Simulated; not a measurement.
# CH₂Li (doublet): wave-function methods side by side at distance C1–H3 = 1.323 Å, 6-31G

How much of the correlation energy of CH₂Li (doublet) does each wave-function method recover here?

Computed with an electronic-structure code, Gaussian basis. Level: 6-31G, core rule «outside noble gas», up to 2 orbitals frozen.

To be run: UHF; CCSD(T) on ROHF; CCSD(T) on UHF; BCCD(T) on ROHF; CISD; CCSDT(Q) on ROHF; CCSDT(Q) on UHF; CCSDTQ on ROHF; CASSCF and MRCISD+Q, 3 electrons in 3 orbitals; CASSCF and NEVPT2, 3 electrons in 3 orbitals; Full CI.

40 further runs of the same task are left out: 22 for a known fault of the program, 17 that didn't finish, 1 set aside as unsound or not needed.

## 1. The system

The geometry derives from a PBE0/def2-TZVP stationary point (not a proven minimum). One bond is set to the value named and the two fragments are kept rigid.

4 atoms, charge 0, spin multiplicity 2.

Atoms are counted from 1 here; the program's logs count them from 0.

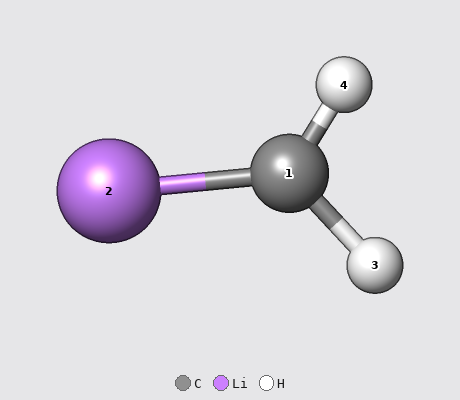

The structure; carbon grey, lithium purple, hydrogen white; atoms are numbered from 1 in the order of the file.

In the tables R marks a restricted open-shell determinant and U an unrestricted one; 'pair' is the active space of 3 electrons in 3 orbitals; energies count from the table's Hartree-Fock row.

## 2. UHF

in.yaml reads:

```yaml
crystal:
  periodic: [false, false, false]
  atoms:
    - {symbol: C, position_ang: [0.000000, -0.008539, 0.561528]}
    - {symbol: Li, position_ang: [0.000000, -0.008539, -1.347487]}
    - {symbol: H, position_ang: [0.000000, 1.045262, 1.361423]}
    - {symbol: H, position_ang: [0.000000, -0.884699, 1.226583]}
basis:
  gaussian: {orbitals: 6-31G}
magnetization: {spin_polarized: true, initial_magnetization: 1}
hamiltonian: {xc: hf}
output: {orbitals: {seedname: orbitals}}
```

Command:

```console
dft run in.yaml --threads 1 --pin off --events-out ev --progress --plain --max-ram 2393MiB
```

Log:

```text
Functional definition: HF
  name "HF"
  cite "Fock, Z. Phys. 61, 126 (1930) doi:10.1007/BF01340294"
  parent pbe
  exchange = exact_x
  correlation = 0
317 factors; integrals over basis functions are off by at most 2.8e-4 eV
mean field evaluation 1: about -1260.5299 eV, gradient 1.3e1 eV
mean field evaluation 2: about -1260.5440 eV, gradient 1.3e1 eV
mean field evaluation 4: about -1261.5502 eV, gradient 9.3e-1 eV
mean field evaluation 8: about -1261.5683 eV, gradient 2.9e-3 eV
mean field -1261.56825426 eV, -46.3617782226 hartree, gradient 2.6e-5 eV, S^2 0.766298; 0 other end points of the search recorded, 0 dependent functions left out
reference -1261.56825426 eV, -46.3617782226 hartree; 6, 5 occupied and 16, 17 virtual orbitals, 317 factors
Total energy: -1261.56825426 eV, -46.3617782226 hartree
```

Wall time 0.12 s (1 thread of Arm Neoverse V1, shared host).

From the report: ⟨S²⟩ of the determinant 0.766 (pure doublet: 0.75).

## 3. CCSD(T) on ROHF

in.yaml, as its differences from that of step 2:

```diff
@@ -9,4 +9,3 @@
   gaussian: {orbitals: 6-31G}
-magnetization: {spin_polarized: true, initial_magnetization: 1}
-hamiltonian: {xc: hf}
-output: {orbitals: {seedname: orbitals}}
+magnetization: {spin_polarized: false, initial_magnetization: 1}
+correlation: {method: ccsd_t, electrons: outside_noble_gas}
```

The command is unchanged.

Log, cut to the lines that bear on the results:

```text
Functional definition: HF
  name "HF"
  cite "Fock, Z. Phys. 61, 126 (1930) doi:10.1007/BF01340294"
  parent pbe
[...]
317 factors; integrals over basis functions are off by at most 2.8e-4 eV
[...]
mean field -1261.50404157 eV, -46.3594184497 hartree, gradient 1.9e-6 eV, S^2 0.750000; 2 other end points of the search recorded, 0 dependent functions left out
determinant -1261.50404157 eV, -46.3594184497 hartree, with singles and doubles -1264.30126248 eV, -46.4622144221 hartree
determinant -1259.20526471 eV, -46.2749399582 hartree, with singles and doubles -1261.75461221 eV, -46.3686267507 hartree
determinant -1258.54524372 eV, -46.2506846340 hartree, with singles and doubles -1261.53249837 eV, -46.3604642176 hartree
2 core orbitals not correlated: weight in the atoms' cores, before any rotation towards them, 1.000 or more for the frozen orbitals, at most 0.000 for the correlated occupied ones
reference -1261.50404157 eV, -46.3594184497 hartree; 4, 3 occupied and 16, 17 virtual orbitals, 317 factors
second order -2.25155995 eV of doubles, -0.02711716 eV of singles
cycle   1  -2.79769818 eV  change   -4.8e-4 eV  update   1.2e-3
[...]
cycle   9  -2.79846309 eV  change    1.4e-6 eV  update   2.2e-6
perturbative correction -0.05670657 eV, -0.0020839279 hartree
Total energy: -1264.35921123 eV, -46.4643439993 hartree
```

It took 0.45 s on 1 thread of Arm Neoverse V1, shared host.

From the report: correlation -2.8552 eV; T1 0.026; largest double amplitude 0.04.

## 4. CCSD(T) on UHF

in.yaml, as its differences from that of step 3:

```diff
@@ -9,3 +9,3 @@
   gaussian: {orbitals: 6-31G}
-magnetization: {spin_polarized: false, initial_magnetization: 1}
+magnetization: {spin_polarized: true, initial_magnetization: 1}
 correlation: {method: ccsd_t, electrons: outside_noble_gas}
```

The command is unchanged.

Log, cut to the lines that bear on the results:

```text
Functional definition: HF
  name "HF"
  cite "Fock, Z. Phys. 61, 126 (1930) doi:10.1007/BF01340294"
  parent pbe
[...]
317 factors; integrals over basis functions are off by at most 2.8e-4 eV
[...]
mean field -1261.56825426 eV, -46.3617782226 hartree, gradient 6.8e-6 eV, S^2 0.766298; 2 other end points of the search recorded, 0 dependent functions left out
determinant -1261.56825426 eV, -46.3617782226 hartree, with singles and doubles -1264.30117043 eV, -46.4622110394 hartree
determinant -1259.20577663 eV, -46.2749587708 hartree, with singles and doubles -1261.75463561 eV, -46.3686276106 hartree
determinant -1258.79920640 eV, -46.2600175903 hartree, with singles and doubles -1261.09140968 eV, -46.3442545073 hartree
2 core orbitals not correlated: weight in the atoms' cores, before any rotation towards them, 1.000 or more for the frozen orbitals, at most 0.000 for the correlated occupied ones
reference -1261.56825426 eV, -46.3617782226 hartree; 4, 3 occupied and 16, 17 virtual orbitals, 317 factors
second order -2.22574924 eV of doubles, -0.00000000 eV of singles
cycle   1  -2.73339381 eV  change   -4.8e-4 eV  update   1.2e-3
[...]
cycle   9  -2.73431367 eV  change    1.9e-6 eV  update   2.3e-6
perturbative correction -0.05632678 eV, -0.0020699710 hartree
Total energy: -1264.35889471 eV, -46.4643323674 hartree
```

Run time: 0.42 s. Hardware: 1 thread of Arm Neoverse V1, shared host.

From the report: ⟨S²⟩ of the determinant 0.766 (pure doublet: 0.75); correlation -2.7906 eV; T1 0.024; largest double amplitude 0.04.

## 5. BCCD(T) on ROHF

in.yaml, as its differences from that of step 4:

```diff
@@ -9,3 +9,3 @@
   gaussian: {orbitals: 6-31G}
-magnetization: {spin_polarized: true, initial_magnetization: 1}
-correlation: {method: ccsd_t, electrons: outside_noble_gas}
+magnetization: {spin_polarized: false, initial_magnetization: 1}
+correlation: {method: bccd_t, electrons: outside_noble_gas}
```

Launched as before.

Log, cut to the lines that bear on the results:

```text
Functional definition: HF
  name "HF"
  cite "Fock, Z. Phys. 61, 126 (1930) doi:10.1007/BF01340294"
  parent pbe
[...]
317 factors; integrals over basis functions are off by at most 2.8e-4 eV
[...]
mean field -1261.50404157 eV, -46.3594184497 hartree, gradient 1.9e-6 eV, S^2 0.750000; 2 other end points of the search recorded, 0 dependent functions left out
determinant -1261.50404157 eV, -46.3594184497 hartree, with singles and doubles -1264.30126248 eV, -46.4622144221 hartree
determinant -1259.20526471 eV, -46.2749399582 hartree, with singles and doubles -1261.75461221 eV, -46.3686267507 hartree
determinant -1258.54524372 eV, -46.2506846340 hartree, with singles and doubles -1261.53249837 eV, -46.3604642176 hartree
2 core orbitals not correlated: weight in the atoms' cores, before any rotation towards them, 1.000 or more for the frozen orbitals, at most 0.000 for the correlated occupied ones
reference -1261.50404157 eV, -46.3594184497 hartree; 4, 3 occupied and 16, 17 virtual orbitals, 317 factors
second order -2.25155995 eV of doubles, -0.02711716 eV of singles
cycle   1  -2.79047818 eV  change    6.7e-3 eV  update   5.1e-3
[...]
cycle  10  -2.79029522 eV  change    1.2e-6 eV  update   6.7e-6
perturbative correction -0.06321367 eV, -0.0023230596 hartree
Total energy: -1264.35755046 eV, -46.4642829672 hartree
```

Wall time 0.51 s (1 thread of Arm Neoverse V1, shared host).

From the report: correlation -2.8535 eV; largest double amplitude 0.04.

## 6. CISD

in.yaml, as its differences from that of step 5:

```diff
@@ -10,2 +10,2 @@
 magnetization: {spin_polarized: false, initial_magnetization: 1}
-correlation: {method: bccd_t, electrons: outside_noble_gas}
+correlation: {active_space: {ras: {orbitals: [3, 1, 16], electrons: 7, max_holes: 2, max_particles: 2}, fixed_orbitals: true}}
```

Same command.

Log:

```text
Functional definition: HF
  name "HF"
  cite "Fock, Z. Phys. 61, 126 (1930) doi:10.1007/BF01340294"
  parent pbe
  exchange = exact_x
  correlation = 0
317 factors; integrals over basis functions are off by at most 2.8e-4 eV
mean field evaluation 1: about -1260.5719 eV, gradient 1.7e1 eV
mean field evaluation 2: about -1260.5861 eV, gradient 1.7e1 eV
mean field evaluation 4: about -1261.3043 eV, gradient 6.9e0 eV
mean field evaluation 8: about -1261.5045 eV, gradient 7.0e-2 eV
mean field -1261.50404157 eV, -46.3594184497 hartree, gradient 1.9e-6 eV, S^2 0.750000; 0 other end points of the search recorded, 0 dependent functions left out
reference -1261.50404157 eV, -46.3594184497 hartree; 6, 5 occupied and 16, 17 virtual orbitals, 317 factors
state -1264.18696150 eV, -46.4580139384 hartree
Total energy: -1264.18696150 eV, -46.4580139384 hartree
```

It took 0.36 s on 1 thread of Arm Neoverse V1, shared host.

From the report: 3,859 determinants.

## 7. CCSDT(Q) on ROHF

in.yaml, as its differences from that of step 6:

```diff
@@ -10,2 +10,2 @@
 magnetization: {spin_polarized: false, initial_magnetization: 1}
-correlation: {active_space: {ras: {orbitals: [3, 1, 16], electrons: 7, max_holes: 2, max_particles: 2}, fixed_orbitals: true}}
+correlation: {method: ccsdt_q, electrons: outside_noble_gas}
```

Same command.

Log, cut to the lines that bear on the results:

```text
Functional definition: HF
  name "HF"
  cite "Fock, Z. Phys. 61, 126 (1930) doi:10.1007/BF01340294"
  parent pbe
[...]
499 factors; integrals over basis functions are off by at most 1.7e-7 eV
[...]
mean field -1261.50406091 eV, -46.3594191602 hartree, gradient 1.9e-6 eV, S^2 0.750000; 2 other end points of the search recorded, 0 dependent functions left out
determinant -1261.50406091 eV, -46.3594191602 hartree, with singles and doubles -1264.30128213 eV, -46.4622151441 hartree
determinant -1259.20526699 eV, -46.2749400419 hartree, with singles and doubles -1261.75458886 eV, -46.3686258927 hartree
determinant -1258.54526518 eV, -46.2506854226 hartree, with singles and doubles -1261.53252561 eV, -46.3604652189 hartree
2 core orbitals not correlated: weight in the atoms' cores, before any rotation towards them, 1.000 or more for the frozen orbitals, at most 0.000 for the correlated occupied ones
reference -1261.50406091 eV, -46.3594191602 hartree; 4, 3 occupied and 16, 17 virtual orbitals, 499 factors
second order -2.25158682 eV of doubles, -0.02711671 eV of singles
cycle   1  -2.59281611 eV  change   -3.1e-1 eV  update   6.0e-2
[...]
cycle  21  -2.86588128 eV  change   -4.3e-7 eV  update   4.3e-7
perturbative correction -0.00396538 eV, -0.0001457249 hartree
Total energy: -1264.37390757 eV, -46.4648840797 hartree
```

Run time: 2.4 s. Hardware: 1 thread of Arm Neoverse V1, shared host.

From the report: correlation -2.8698 eV; T1 0.026; largest double amplitude 0.04.

## 8. CCSDT(Q) on UHF

in.yaml, as its differences from that of step 7:

```diff
@@ -9,3 +9,3 @@
   gaussian: {orbitals: 6-31G}
-magnetization: {spin_polarized: false, initial_magnetization: 1}
+magnetization: {spin_polarized: true, initial_magnetization: 1}
 correlation: {method: ccsdt_q, electrons: outside_noble_gas}
```

Launched as before.

Log, cut to the lines that bear on the results:

```text
Functional definition: HF
  name "HF"
  cite "Fock, Z. Phys. 61, 126 (1930) doi:10.1007/BF01340294"
  parent pbe
[...]
499 factors; integrals over basis functions are off by at most 1.7e-7 eV
[...]
mean field -1261.56827175 eV, -46.3617788652 hartree, gradient 6.8e-6 eV, S^2 0.766298; 2 other end points of the search recorded, 0 dependent functions left out
determinant -1261.56827175 eV, -46.3617788652 hartree, with singles and doubles -1264.30118996 eV, -46.4622117571 hartree
determinant -1259.20577892 eV, -46.2749588549 hartree, with singles and doubles -1261.75464472 eV, -46.3686279455 hartree
determinant -1258.79922481 eV, -46.2600182670 hartree, with singles and doubles -1261.09143049 eV, -46.3442552719 hartree
2 core orbitals not correlated: weight in the atoms' cores, before any rotation towards them, 1.000 or more for the frozen orbitals, at most 0.000 for the correlated occupied ones
reference -1261.56827175 eV, -46.3617788652 hartree; 4, 3 occupied and 16, 17 virtual orbitals, 499 factors
second order -2.22577658 eV of doubles, -0.00000000 eV of singles
cycle   1  -2.52816617 eV  change   -3.0e-1 eV  update   6.0e-2
[...]
cycle  22  -2.80182439 eV  change   -3.0e-7 eV  update   3.9e-7
perturbative correction -0.00430295 eV, -0.0001581306 hartree
Total energy: -1264.37439909 eV, -46.4649021429 hartree
```

Run time: 2.3 s. Hardware: 1 thread of Arm Neoverse V1, shared host.

From the report: ⟨S²⟩ of the determinant 0.766 (pure doublet: 0.75); correlation -2.8061 eV; T1 0.024; largest double amplitude 0.04.

[end of part 1 of 2]
